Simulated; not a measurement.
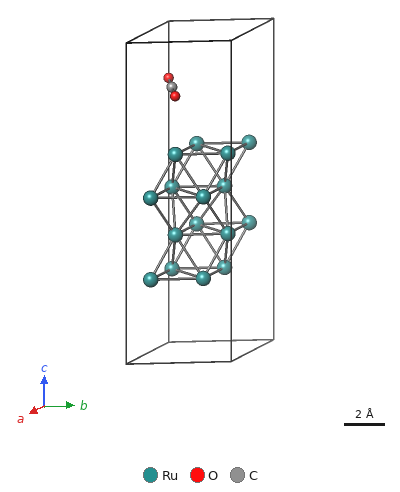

Fig. 1: The input geometry (ball-and-stick view of the cell of the calculation, with the vacuum cut short, seen slightly off an axis). An atom can appear more than once, as a periodic image. Near neighbours in the periodic cell (some may lie outside the picture): Ru has 9 Ru at 2.58 to 2.71 Å; Ru has 12 Ru at 2.58 to 2.70 Å; O has 1 C at 1.17 Å; C has 2 O at 1.17 Å.

Single-point calculation, with input and output: Ru16CO2 (part 1 of 2)

- system: Ru16CO2 (slab, 19 atoms in the cell)
- method: DFT PBE+D3(BJ), scalar-relativistic, plane waves, PAW, no spin polarisation

The structure derives from an entry of the Crystallography Open Database. It belongs to a series of runs on one base structure; here: the whole at its places in the relaxed adsorbed structure.

## Input
```yaml
crystal:
  lattice:
    - [5.3951895498, 0.0, 0.0]
    - [-2.6975947749, 4.6723712083, 0.0]
    - [0.0, 0.0, 24.398726996]
  atoms:
    - { symbol: Ru, position: [0.3333333333, 0.1666666667, 0.327885959] }
    - { symbol: Ru, position: [0.3333333333, 0.6666666667, 0.327885959] }
    - { symbol: Ru, position: [0.8333333333, 0.1666666667, 0.327885959] }
    - { symbol: Ru, position: [0.8333333333, 0.6666666667, 0.327885959] }
    - { symbol: Ru, position: [0.1666666667, 0.3333333333, 0.4153048231] }
    - { symbol: Ru, position: [0.1666666667, 0.8333333333, 0.4153048231] }
    - { symbol: Ru, position: [0.6666666667, 0.3333333333, 0.4153048231] }
    - { symbol: Ru, position: [0.6666666667, 0.8333333333, 0.4153048231] }
    - { symbol: Ru, position: [0.3329718009, 0.1665249612, 0.5034686538] }
    - { symbol: Ru, position: [0.3332752563, 0.6666430535, 0.5031929089] }
    - { symbol: Ru, position: [0.833515355, 0.1663034213, 0.5032298577] }
    - { symbol: Ru, position: [0.8334776014, 0.6672316283, 0.5032176839] }
    - { symbol: Ru, position: [0.16738676, 0.3343843282, 0.5878679703] }
    - { symbol: Ru, position: [0.1673309228, 0.8330504674, 0.5878661729] }
    - { symbol: Ru, position: [0.6670519083, 0.3335486909, 0.5882203636] }
    - { symbol: Ru, position: [0.6648964263, 0.8324639891, 0.5879451482] }
    - { symbol: O, position: [0.1743987924, 0.0688460232, 0.7309840263] }
    - { symbol: C, position: [0.4201446221, 0.1995965425, 0.7219743298] }
    - { symbol: O, position: [0.6671471627, 0.3310230366, 0.7134497513] }
basis:
  ecutwfc: 420
kpoints:
  mp_grid: { grid: [4, 4, 1] }
hamiltonian:
  xc: pbe
  dispersion: d3bj
scf:
  occupations: { method: gaussian, width: 0.1 }
output:
  forces: true
  eigenvalues: true
  write_density: true
  volumetric_format: npy
efield:
  axis: 3
  dipole_correction: true
  ramp_width: 0.04
```

Launched with:
```bash
dft run input.yaml --threads 4 --pin off --max-ram 10240MiB --backend cpu --events-out ev --progress --plain --runs-dir out
```

## What the program printed
```
Engine: dft, aarch64-unknown-linux-gnu
Pseudopotentials: kind: paw
Pseudopotential: Ru, paw, valence charge 16, recommended cutoff 420 eV (normal), Ru.paw
Pseudopotential: O, paw, valence charge 6, recommended cutoff 420 eV (normal), O.paw
Pseudopotential: C, paw, valence charge 4, recommended cutoff 420 eV (normal), C.paw
Functional definition: PBE
  parameter kappa = 0.804
  parameter beta = 0.06672455060314922
  exchange = pbe_x(kappa = kappa, mu = beta*pi^2/3)
  correlation = pbe_c(beta = beta)
Crystal: 19 atoms, lattice volume = 615.051 Å³
Basis set: ecut = 420 eV, 11943 PW (Γ), exchange–correlation on 80×80×360 points (8 copies of the dense FFT grid, shifted against one another)
Bands: 164, of which v1, the nominal top of the filled ones, is band 136 counted from 1 (135 counted from 0)
Symmetry: 1 space group operations
Space group: P1 (ITA 1), of the structure as read, at distance tolerance 8.5e-5 Å
k-points: 10 of 16 (time reversal used)
Non-local potential: Ru, projectors of the file, l = 0: 3, l = 1: 2, l = 2: 2, l = 3: 1
Non-local potential: O, projectors of the file, l = 0: 2, l = 1: 2, l = 2: 1
Non-local potential: C, projectors of the file, l = 0: 2, l = 1: 2, l = 2: 1
PAW form: soft (Blöchl's): semilocal exchange-correlation on the pseudo side does not see the compensation charge
PAW one-centre angular grid: Ru, 590 points (default); XC on 64 Gauss nodes
PAW one-centre angular grid: O, 110 points (default); XC on 64 Gauss nodes
PAW one-centre angular grid: C, 110 points (default); XC on 64 Gauss nodes
Initial density: superposition of atomic densities (neutral atoms: chi_scale 0, normalization atom), corrected by the library's trained network
Initial wavefunctions: pseudopotential atomic-orbital guess
Functional: x = pbe(κ = 0.804, μ = 0.2195149727645171), c = pbe(β = 0.06672455060314922)
SCF iter   1: F=—  HF=-95443.259017 eV  |F-HF|=—  |Δ(HF+E_count)|=         —  Δρ=1.17e-2  dr2=4.04e0  ethr=1.77e-3  p=0.041 e·Å  D=1.19e-2 V/Å  ΔV_dip=-0.29 eV  dr2_dipole=1.47e-3  V_vac-E_F(+/−)=4.41/4.70 eV  ⟨swp⟩=6.7  Hψ=6778  notcnv=0  defer=1
efield: sawtooth ramp at fractional position 0.0094 (placed from the atoms, in the widest stretch of the axis that holds none; the zero of the levels goes with the place), width 0.0400; the density the first Hamiltonian is built on has a dipole p = 0.041 e·Å; the dipole correction subtracts the counter field D = 1.19e-2 V/Å, which shifts the + side's vacuum level by -0.29 eV against the − side's; the planar-averaged density in the ramp window peaks in size at 3.8e-5 e/Å³
preconditioner: auto → LDOS  [metal: Δε(μ)=0.005 eV  Ē_g=5.488 eV  σ=0.100 eV  W_gap=0.03  n_scr=126 (ndim 8)  ℏωp=18.0 eV  f_vac=0.538  D(μ)=27.47/eV (n_scr^D=256)  β→1.0]
SCF iter   2: F=—  HF=-95443.192642 eV  |F-HF|=—  |Δ(HF+E_count)|=   6.64e-2  Δρ=7.05e-3  dr2=2.69e-1  ethr=1.48e-3  p=0.050 e·Å  D=1.47e-2 V/Å  ΔV_dip=-0.36 eV  dr2_dipole=3.59e-3  V_vac-E_F(+/−)=4.49/4.85 eV  ⟨swp⟩=2.0  Hψ=2664  notcnv=0  defer=55
SCF iter   3: F=—  HF=-95443.150632 eV  |F-HF|=—  |Δ(HF+E_count)|=   4.20e-2  Δρ=3.55e-3  dr2=1.44e-1  ethr=9.89e-5  p=0.061 e·Å  D=1.80e-2 V/Å  ΔV_dip=-0.44 eV  dr2_dipole=3.04e-3  V_vac-E_F(+/−)=4.48/4.92 eV  ⟨swp⟩=3.0  Hψ=2242  notcnv=0  defer=145
SCF iter   4: F=—  HF=-95443.137269 eV  |F-HF|=—  |Δ(HF+E_count)|=   1.34e-2  Δρ=1.48e-3  dr2=4.10e-2  ethr=5.29e-5  p=0.062 e·Å  D=1.81e-2 V/Å  ΔV_dip=-0.44 eV  dr2_dipole=1.26e-3  V_vac-E_F(+/−)=4.51/4.95 eV  ⟨swp⟩=2.2  Hψ=1728  notcnv=0  defer=145
SCF iter   5: F=—  HF=-95443.134533 eV  |F-HF|=—  |Δ(HF+E_count)|=   2.74e-3  Δρ=3.49e-4  dr2=3.59e-3  ethr=1.51e-5  p=0.061 e·Å  D=1.80e-2 V/Å  ΔV_dip=-0.44 eV  dr2_dipole=8.34e-4  V_vac-E_F(+/−)=4.53/4.97 eV  ⟨swp⟩=2.3  Hψ=2419  notcnv=0  defer=79
SCF iter   6: F=—  HF=-95443.134556 eV  |F-HF|=—  |Δ(HF+E_count)|=   2.29e-5  Δρ=2.17e-4  dr2=6.79e-4  ethr=1.32e-6  p=0.059 e·Å  D=1.75e-2 V/Å  ΔV_dip=-0.43 eV  dr2_dipole=1.58e-4  V_vac-E_F(+/−)=4.56/4.98 eV  ⟨swp⟩=2.3  Hψ=2197  notcnv=0  defer=79
SCF iter   7: F=—  HF=-95443.134490 eV  |F-HF|=—  |Δ(HF+E_count)|=   6.61e-5  Δρ=9.10e-5  dr2=9.09e-5  ethr=2.50e-7  p=0.059 e·Å  D=1.73e-2 V/Å  ΔV_dip=-0.42 eV  dr2_dipole=2.89e-5  V_vac-E_F(+/−)=4.57/4.99 eV  ⟨swp⟩=2.7  Hψ=2324  notcnv=0  defer=47
SCF iter   8: F=—  HF=-95443.135236 eV  |F-HF|=—  |Δ(HF+E_count)|=   7.46e-4  Δρ=4.83e-5  dr2=1.33e-5  ethr=3.34e-8  p=0.058 e·Å  D=1.70e-2 V/Å  ΔV_dip=-0.42 eV  dr2_dipole=1.83e-6  V_vac-E_F(+/−)=4.58/4.99 eV  ⟨swp⟩=2.9  Hψ=2223  notcnv=0  defer=47
SCF iter   9: F=—  HF=-95443.135245 eV  |F-HF|=—  |Δ(HF+E_count)|=   8.97e-6  Δρ=1.55e-5  dr2=3.16e-6  ethr=4.89e-9  p=0.058 e·Å  D=1.70e-2 V/Å  ΔV_dip=-0.41 eV  dr2_dipole=6.48e-8  V_vac-E_F(+/−)=4.58/4.99 eV  ⟨swp⟩=2.8  Hψ=2217  notcnv=0  defer=47
SCF iter  10: F=—  HF=-95443.135247 eV  |F-HF|=—  |Δ(HF+E_count)|=   1.85e-6  Δρ=5.19e-6  dr2=7.87e-7  ethr=1.16e-9  p=0.058 e·Å  D=1.69e-2 V/Å  ΔV_dip=-0.41 eV  dr2_dipole=1.06e-7  V_vac-E_F(+/−)=4.58/5.00 eV  ⟨swp⟩=2.0  Hψ=2175  notcnv=0  defer=47
SCF iter  11: F=—  HF=-95443.135247 eV  |F-HF|=—  |Δ(HF+E_count)|=   1.20e-7  Δρ=2.97e-6  dr2=2.10e-7  ethr=2.89e-10  p=0.058 e·Å  D=1.69e-2 V/Å  ΔV_dip=-0.41 eV  dr2_dipole=1.62e-8  V_vac-E_F(+/−)=4.58/5.00 eV  ⟨swp⟩=2.0  Hψ=2170  notcnv=0  defer=47
SCF iter  12: F=-95443.135247 eV  HF=-95443.135247 eV  |F-HF|=1.22e-8  |Δ(HF+E_count)|=   1.82e-7  Δρ=1.03e-6  dr2=1.59e-8  ethr=3.68e-11  p=0.057 e·Å  D=1.69e-2 V/Å  ΔV_dip=-0.41 eV  dr2_dipole=8.58e-10  V_vac-E_F(+/−)=4.58/5.00 eV  ⟨swp⟩=12.8  Hψ=7099  notcnv=0
SCF 1 converged in 12 iterations: F = -95443.135247 eV  dr2 = 1.59e-8
  greatest PAW one-centre occupation: 0.998 electrons in one spin orbital (limit 2), on the Ru atom at site 12 (counted from 0), in its partial waves of l = 0
```

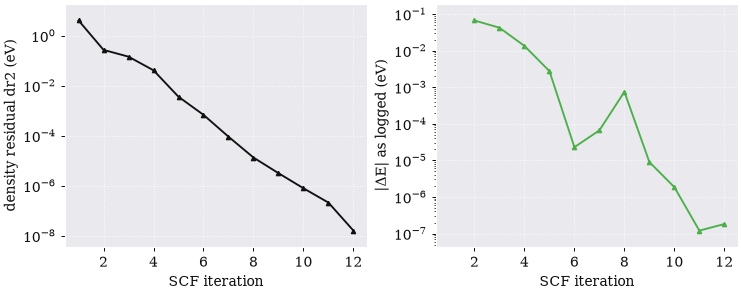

Fig. 2: Convergence of the self-consistent field: density residual dr2 and size of the energy change against the SCF iteration. The residual falls at every step.

```
SCF converged after 12 iterations
Free energy (F): -95443.135247 eV
Harris-Foulkes:  -95443.135247 eV  (|F-HF|=1.22e-8)
Internal energy: -95442.982216 eV  (E = F + TS)
E sigma→0 (E₀):  -95443.058732 eV
Entropy (-TS):   -0.153031 eV (-8.054 meV/atom)
Fermi energy:    5.758489 eV
Dipole field:    D = 0.016938 V/Å  (p = 0.057573 e·Å, saw-weighted, corrected)
Work function:   Φ+ = 4.5825 eV   Φ− = 4.9958 eV
Levels:          The Fermi level and band energies are counted from a zero that moves with the ramp; work functions are not
--- Per-component energies (eV) ---
  E_band       = -5450.278568
  E_kinetic    = 8655.657149
  E_local      = -428431.287913  (includes V_loc(G=0)·N_el)
  E_nonlocal   = 5622.967931
  E_hartree    = 208191.500579
  E_xc         = -3230.419764
  E_vxc        = -4055.867506  (∫ρ·V_xc dr)
  E_paw        = -55790.845514  (= ΣΔE_a)
  E_vpaw       = -3630.943958  (= ΣTr[D̂ρ^β])
  E_aug_tail   = 0.001791  (compensation charges beyond the density's cutoff)
  E_efield     = 0.000488  (sawtooth field / dipole correction)
  E_vefield    = 6.219656  (∫n·V_field dr)
  E_ewald      = 169547.131067
  E_disp       = -7.688029  (pairwise vdW)
  E_smearing   = -0.153031  (= −TS)
  E_closure    = 0.000000  (closes the sum)
  Σ components = -95443.135247   (vs F -95443.135247, Δ=0.00e0)
--- Forces (eV/Å), atoms counted from 1 ---
  atom   1  Ru    -0.02710631    -0.01488582     0.61564917
  atom   2  Ru    -0.01538341    -0.00963236     0.62368403
  atom   3  Ru     0.02712582     0.00107763     0.61274489
  atom   4  Ru     0.01356596     0.02222790     0.61185379
  atom   5  Ru     0.00992881    -0.01338318    -0.63945823
  atom   6  Ru    -0.00633486     0.01590970    -0.63705064
  atom   7  Ru    -0.00700626    -0.00420387    -0.56535072
  atom   8  Ru     0.00670820     0.00486247    -0.62322908
  atom   9  Ru     0.00475019     0.00202493     0.00332185
  atom  10  Ru     0.00143395     0.00169490    -0.00290526
  atom  11  Ru    -0.00672364     0.00291928     0.00780726
  atom  12  Ru    -0.00023651    -0.00760311     0.00847049
  atom  13  Ru    -0.00259856     0.00402716    -0.00158515
  atom  14  Ru     0.00236822    -0.00411840    -0.00169062
  atom  15  Ru     0.00054969     0.00026066    -0.01216856
  atom  16  Ru    -0.00322908    -0.00136709    -0.00165273
  atom  17  O      0.01105314     0.00631052    -0.00177019
  atom  18  C     -0.00007647    -0.00036779     0.00053140
  atom  19  O     -0.00878986    -0.00575440     0.00271691
  max |Σ_I F_I| component: 8.14e-5 eV/Å
--- Band table (eV; the first three rows and the last of 10) ---
  k-point 0: bands = ["-67.5190", "-67.3955", "-67.3827", "-67.3765", "-67.3742", "-67.3035", "-67.3032", "-67.2960", "-66.9937", "-66.9331", "-66.9031", "-66.8844", "-66.8833", "-66.8297", "-66.8286", "-66.8285", "-37.9203", "-37.9201", "-37.9169", "-37.8847", "-37.8349", "-37.8319", "-37.8316", "-37.5358", "-37.5312", "-37.5273", "-37.4336", "-37.4276", "-37.4265", "-37.4221", "-37.2843", "-37.2832", "-37.2816", "-37.1709", "-37.1707", "-37.1663", "-37.1285", "-37.1266", "-37.1258", "-37.0701",
      "-37.0699", "-37.0576", "-37.0569", "-37.0532", "-36.9593", "-36.9592", "-36.9158", "-36.8863", "-36.8704", "-36.8687", "-36.8163", "-36.8138", "-36.8132", "-36.7605", "-36.7124", "-36.7123", "-36.7063", "-36.6554", "-36.6543", "-36.6542", "-36.5401", "-36.5396", "-36.4814", "-36.4814", "-18.6493", "-17.6523", "-3.5030", "-2.3380", "-2.1621", "-2.1435", "-1.8204", "-0.6397", "-0.4382", "-0.4379", "-0.4370", "-0.3414", "-0.3407", "-0.3382", "-0.2360", "-0.1821",
      "-0.1774", "-0.1773", "0.1037", "0.6372", "0.6381", "0.6402", "1.0652", "1.0743", "1.0772", "1.1434", "1.1664", "1.1714", "1.3054", "1.3387", "1.8899", "1.8904", "1.8947", "2.8467", "2.8469", "2.9829", "2.9843", "2.9846", "3.0372", "3.0373", "3.0953", "3.1022", "3.1060", "3.1134", "3.1986", "3.6263", "3.6267", "3.7705", "3.7705", "3.9765", "4.2134", "4.2139", "4.2168", "4.3468", "4.3502", "4.3529",
      "4.7200", "4.7243", "4.7351", "4.9032", "4.9036", "5.8220", "5.8991", "5.8995", "5.9043", "5.9045", "5.9096", "5.9125", "5.9213", "5.9235", "6.7420", "6.7421", "6.8059", "6.8096", "6.8113", "6.9063", "6.9369", "6.9375", "7.1518", "7.1523", "7.1533", "7.1753", "7.1766", "7.1790", "7.3794", "7.3803", "7.3822", "7.7908", "7.7912", "7.7998", "7.8509", "7.8509", "7.8520", "8.1466", "8.1841", "8.1869",
      "9.0100", "9.0211", "9.0351", "9.4115"]
```

The PBE+D3(BJ) single point behind this (19 atoms in its input) took 36 s (wall time) on 4 threads of Arm Neoverse V1, with a peak memory of 2.3 GiB. The host was shared with other jobs. The program was a development build.
